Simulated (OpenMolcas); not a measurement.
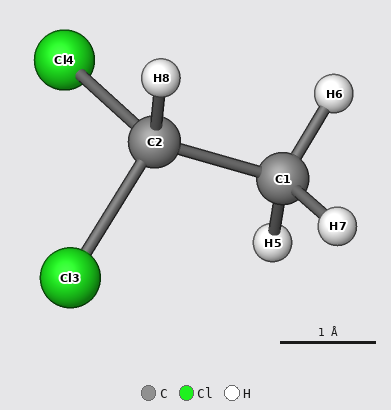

**Figure 1.** The input geometry (ball-and-stick view, seen at a tilt; atoms are numbered from 1 in the order of the input). Bond lengths as drawn: C–C 1.50 Å, C–Cl 1.78 Å and C–H 1.09 Å.

**C$_{2}$H$_{4}$Cl$_{2}$: single-point calculation (part 1 of 2)**

System: C$_{2}$H$_{4}$Cl$_{2}$, SMILES CC(Cl)Cl.
Method: B2PLYP/cc-pVDZ, RKS (OpenMolcas 26.06).

The geometry comes from this level: PBE0-D4/def2-TZVP.

## Input file
```
* C2H4Cl2 Kohn-Sham DFT

&GATEWAY
  BasLib
  $CurrDir
  Coord
  struct.xyz
  Basis
  cc-pVDZ
  Group
  NoSym

&SEWARD
  GridInput
  Grid=UltraFine
  End of Grid

&SCF
  KSDFT
  B2PLYP_SCF
  Thresholds
  1e-10 1e-07 1e-07 1e-05
  PrOrbitals
  1 2

&MBPT2
  Frozen
  12
```

## File struct.xyz
```
8

C      0.213020     0.798120    -0.002120
C     -0.185930    -0.645420     0.131760
Cl     1.107800    -1.715690    -0.450970
Cl    -1.697540    -0.967710    -0.745710
H      0.389570     1.047800    -1.048450
H     -0.583060     1.435840     0.385990
H      1.127130     0.979860     0.565730
H     -0.370980    -0.932790     1.163760
```

Launch command:
```bash
export MOLCAS_MEM=1860
pymolcas job.input > job.log
```

## Output
```
--- Start Module: gateway ---

                                              &GATEWAY

                       available to each process: 1.9 GB of memory, 1 thread

 Basis Set     1 Label: C.CC-PVDZ
 Basis set is read from library:.
 basistype.tbl is not found

 Basis Set     2 Label: CL.CC-PVDZ
 Basis set is read from library:.
 basistype.tbl is not found

 Basis Set     3 Label: H.CC-PVDZ
 Basis set is read from library:.
 basistype.tbl is not found

++    Symmetry information:
      ---------------------

                    Character Table for C1

                             E
                    a        1  x, y, xy, Rz, z, xz, Ry, yz, Rx, I
--

++    Basis set information:
      ----------------------

      Basis set label: C.CC-PVDZ.........

      Electronic valence basis set:
      ------------------
      Associated Effective Charge   6.000000 au
      Associated Actual Charge      6.000000 au
      Nuclear Model: Point charge

      Shell  nPrim  nBasis  Cartesian Spherical Contaminant
         s       9       3        X
         p       4       2        X
         d       1       1                 X

      Basis set label: CL.CC-PVDZ.........

      Electronic valence basis set:
      ------------------
      Associated Effective Charge  17.000000 au
      Associated Actual Charge     17.000000 au
      Nuclear Model: Point charge

      Shell  nPrim  nBasis  Cartesian Spherical Contaminant
         s      12       4        X
         p       8       3        X
         d       1       1                 X

      Basis set label: H.CC-PVDZ.........

      Electronic valence basis set:
      ------------------
      Associated Effective Charge   1.000000 au
      Associated Actual Charge      1.000000 au
      Nuclear Model: Point charge

      Shell  nPrim  nBasis  Cartesian Spherical Contaminant
         s       4       2        X
         p       1       1        X
--

++    Molecular structure info:
      -------------------------

                    ************************************************
                    **** Cartesian Coordinates / bohr, angstrom ****
                    ************************************************

     Center  Label                x              y              z                     x              y              z
        1      C1               0.402549       1.508228      -0.004006              0.213020       0.798120      -0.002120
        2      C2              -0.351357      -1.219667       0.248990             -0.185930      -0.645420       0.131760
        3      CL3              2.093439      -3.242184      -0.852210              1.107800      -1.715690      -0.450970
        4      CL4             -3.207886      -1.828707      -1.409188             -1.697540      -0.967710      -0.745710
        5      H5               0.736181       1.980055      -1.981283              0.389570       1.047800      -1.048450
        6      H6              -1.101824       2.713344       0.729415             -0.583060       1.435840       0.385990
        7      H7               2.129967       1.851667       1.069075              1.127130       0.979860       0.565730
        8      H8              -0.701051      -1.762718       2.199188             -0.370980      -0.932790       1.163760

                    ***************************************
                    *    InterNuclear Distances / bohr    *
                    ***************************************

               1 C1            2 C2            3 CL3           4 CL4           5 H5            6 H6
    1 C1       0.000000
    2 C2       2.841442        0.000000
    3 CL3      5.113216        3.358607        0.000000
    4 CL4      5.113210        3.358607        5.514724        0.000000
    5 H5       2.059989        4.049084        5.512598        5.512678        0.000000
    6 H6       2.062365        4.032690        6.941150        5.444203        3.356168        0.000000
    7 H7       2.062383        4.032691        5.444262        6.941153        3.356160        3.361893
    8 H8       4.095251        2.054376        4.394203        4.394195        5.792264        4.728211

               7 H7            8 H8
    7 H7       0.000000
    8 H8       4.728170        0.000000

                    *******************************************
                    *    InterNuclear Distances / angstrom    *
                    *******************************************

               1 C1            2 C2            3 CL3           4 CL4           5 H5            6 H6
    1 C1       0.000000
    2 C2       1.503627        0.000000
    3 CL3      2.705797        1.777298        0.000000
    4 CL4      2.705794        1.777298        2.918266        0.000000
    5 H5       1.090099        2.142683        2.917141        2.917184        0.000000
    6 H6       1.091357        2.134008        3.673098        2.880948        1.776007        0.000000
    7 H7       1.091366        2.134008        2.880979        3.673100        1.776003        1.779037
    8 H8       2.167114        1.087129        2.325312        2.325308        3.065134        2.502062

               7 H7            8 H8
    7 H7       0.000000
    8 H8       2.502040        0.000000

                    **************************************
                    *    Valence Bond Angles / degree    *
                    **************************************
                          Atom centers                 Phi
                      2 C2       1 C1       5 H5       110.38
                      2 C2       1 C1       6 H6       109.62
                      2 C2       1 C1       7 H7       109.62
                      5 H5       1 C1       6 H6       109.00
                      5 H5       1 C1       7 H7       109.00
                      6 H6       1 C1       7 H7       109.19
                      1 C1       2 C2       8 H8       112.55

           ***************************************************************
           *              Valence Dihedral Angles / degree               *
           ***************************************************************
                    Atom centers                       Phi1     Phi2     Theta
           5 H5       1 C1       2 C2       8 H8        110.38   112.55   180.00
           6 H6       1 C1       2 C2       8 H8        109.62   112.55   -59.92
           7 H7       1 C1       2 C2       8 H8        109.62   112.55    59.91
--

            Nuclear Potential Energy            209.82285772 au

--- Stop Module: gateway /rc=_RC_ALL_IS_WELL_ ---

--- Start Module: seward ---

                                              &SEWARD

                       available to each process: 1.9 GB of memory, 1 thread

               SEWARD will generate:
                  Multipole Moment integrals up to order  2
                  Kinetic Energy integrals
                  Nuclear Attraction integrals (point charge)
                  One-Electron Hamiltonian integrals
                  Velocity integrals
                  Orbital angular momentum around ( -0.3806  -1.7255  -0.7564 )
                  Velocity quadrupole around ( -0.3806  -1.7255  -0.7564 )
                  Two-Electron Repulsion integrals

                   Integrals are discarded if absolute value <: 1.00E-14
                   Integral cutoff threshold is set to       <: 1.00E-16

            Nuclear Potential Energy            209.82285772 au

      Basis set specifications :
      Symmetry species         a
      Basis functions           84

--- Stop Module: seward /rc=_RC_ALL_IS_WELL_ ---
--- Module seward spent 2 seconds ---

--- Start Module: scf ---

                                                &SCF

                       available to each process: 1.9 GB of memory, 1 thread

 ###############################################################################
 ###     Minimized-density-differences option turned off!                    ###
 ###############################################################################
++    Input section:
      --------------

      Header of the integral files:

      Cartesian coordinates in angstrom:
      -----------------------------------------------------
      No.  Label        X            Y            Z
      -----------------------------------------------------
       1   C1         0.21302000   0.79812000  -0.00212000
       2   C2        -0.18593000  -0.64542000   0.13176000
       3   CL3        1.10780000  -1.71569000  -0.45097000
       4   CL4       -1.69754000  -0.96771000  -0.74571000
       5   H5         0.38957000   1.04780000  -1.04845000
       6   H6        -0.58306000   1.43584000   0.38599000
       7   H7         1.12713000   0.97986000   0.56573000
       8   H8        -0.37098000  -0.93279000   1.16376000
      -----------------------------------------------------
      Nuclear repulsion energy =  209.82285772
--

++    Orbital specifications:
      -----------------------

      Symmetry species               1
                                     a
      Frozen orbitals                0
      Occupied orbitals             25
      Secondary orbitals            59
      Deleted orbitals               0
      Total number of orbitals      84
      Number of basis functions     84
--

      Molecular charge                           0.000

      Numerical integration parameters
      --------------------------------
      Radial quadrature type:                         MHL
      Size of radial grid:                            99
      Lebedev angular grid:                           41
      Angular grid pruned with the crowding factor:  1.00E+10
                                 and fading factor:  1.00E+01
      Screening threshold for integral computation:   1.00E-11
      Radial quadrature accuracy:                     1.00E-25
      Maximum batch size:                             128
      AO values are stored on disk
      The same grid will be used for all iterations.

      DFT functional specifications
      -----------------------------
      Using Libxc version: 6.2.2
      Please cite the following reference:
      S. Lehtola, C. Steigemann, M. J.T. Oliveira, and M. A.L. Marques.,  SoftwareX 7, 1–5 (2018) doi:10.1016/j.softx.2017.11.002

      * Becke 88
        - A. D. Becke.,  Phys. Rev. A 38, 3098 (1988) doi:10.1103/PhysRevA.38.3098
      * Lee, Yang & Parr
        - C. Lee, W. Yang, and R. G. Parr.,  Phys. Rev. B 37, 785 (1988) doi:10.1103/PhysRevB.37.785
        - B. Miehlich, A. Savin, H. Stoll, and H. Preuss.,  Chem. Phys. Lett. 157, 200 (1989) doi:10.1016/0009-2614(89)87234-3

++    Optimization specifications:
      ----------------------------

      SCF Algorithm: Conventional
      D(i)-D(i-1) density differences are used
      Number of density matrices in core                 5
      Maximum number of NDDO SCF iterations            400
      Maximum number of HF SCF iterations              400
      Threshold for SCF energy change             1.00E-10
      Threshold for density matrix                1.00E-07
      Threshold for Fock matrix                   1.00E-07
      Threshold for linear dependence             1.00E-09
      Threshold at which DIIS is turned on        1.50E-01
      Maximum depth in the DIIS procedure                5
      Maximum depth in the BFGS Hessian update          30
      Threshold at which QNR/C2DIIS is turned on  7.50E-02
      Threshold for Norm(delta) (QNR/C2DIIS)      1.00E-05
      All orbitals punched on: SCFORB
--

      Input vectors read from INPORB
      Orbital file label: *Guess orbitals

++ Convergence information
                                   B2PLYP_SCF iterations: Energy and convergence statistics

Iter     Tot. B2PLYP_SCF One-elec.       Two-elec.     Energy      Max Dij or  Max Fij      DNorm      TNorm      AccCon     Time
         Energy          Energy          Energy        Change      Delta Norm                                                in Sec.
   1  -998.135024070 -1820.502013384   612.544131599   0.00E+00    3.02E-01*   8.88E-02*    1.02E+01   2.02E+02   None         3.
   2  -998.218721766 -1830.163789698   622.122210216  -8.37E-02*   1.54E-01*   8.72E-02*    4.15E+00   2.04E+02   EDIIS        2.
   3  -998.434158426 -1825.483766386   617.226750244  -2.15E-01*   1.27E-01*   4.07E-02*    1.47E+00   2.03E+02   EDIIS        2.
   4  -998.428763197 -1826.837027308   618.585406395   5.40E-03*   7.09E-03*   2.50E-02*    1.18E+00   2.03E+02   c2DIIS       2.
   5  -998.459601885 -1826.064849100   617.782389499  -3.08E-02*   3.40E-03*   7.46E-04*    1.37E-01   2.03E+02   QNRc2DIIS    2.
   6  -998.459622263 -1826.098989996   617.816510018  -2.04E-05*   1.86E-03*   5.25E-04*    2.88E-02   2.03E+02   QNRc2DIIS    2.
   7  -998.459625279 -1826.085108674   617.802625679  -3.02E-06*   6.20E-04*   2.59E-04*    1.45E-02   2.03E+02   QNRc2DIIS    2.
   8  -998.459626054 -1826.084577541   617.802093772  -7.74E-07*   1.43E-04*   4.59E-05*    4.35E-03   2.03E+02   QNRc2DIIS    2.
   9  -998.459626104 -1826.085642148   617.803158329  -5.02E-08*   4.10E-05*   1.10E-05*    1.28E-03   2.03E+02   QNRc2DIIS    2.
  10  -998.459626106 -1826.086107020   617.803623198  -2.61E-09*   9.76E-06    2.87E-06*    3.38E-04   2.03E+02   QNRc2DIIS    2.
  11  -998.459626107 -1826.085809538   617.803325715  -2.33E-10*   1.62E-06    3.15E-07*    9.86E-05   2.03E+02   QNRc2DIIS    2.
  12  -998.459626107 -1826.085843234   617.803359412  -1.59E-12    3.94E-07    1.06E-07*    1.33E-05   2.03E+02   QNRc2DIIS    2.
  13  -998.459626107 -1826.085836363   617.803352541  -4.55E-12    1.01E-07    2.35E-08     3.03E-06   2.03E+02   QNRc2DIIS    2.

       Convergence after  13 Iterations
--

 *****************************************************************************************************************************
 *                                             SCF/KS-DFT Program, Final results                                             *
 *                                                       Final Results                                                       *
 *****************************************************************************************************************************

::    Total KS-DFT energy                            -998.4596261065
      One-electron energy                           -1826.0858363632
      Two-electron energy                             617.8033525408
      Nuclear repulsion energy                        209.8228577158
      Kinetic energy (interpolated)                   996.9950642333
      Virial theorem                                    1.0014689761
      Total spin, S(S+1)                                0.0000000000
      Total spin, S                                     0.0000000000
      Max non-diagonal density matrix element           0.0000000682
      Max non-diagonal Fock matrix element              0.0000000057
```

Timing: a run of the OpenMolcas calculation behind this (8 atoms in its input) needed 30 s on one thread of Arm Neoverse V2. The host was shared with other jobs.
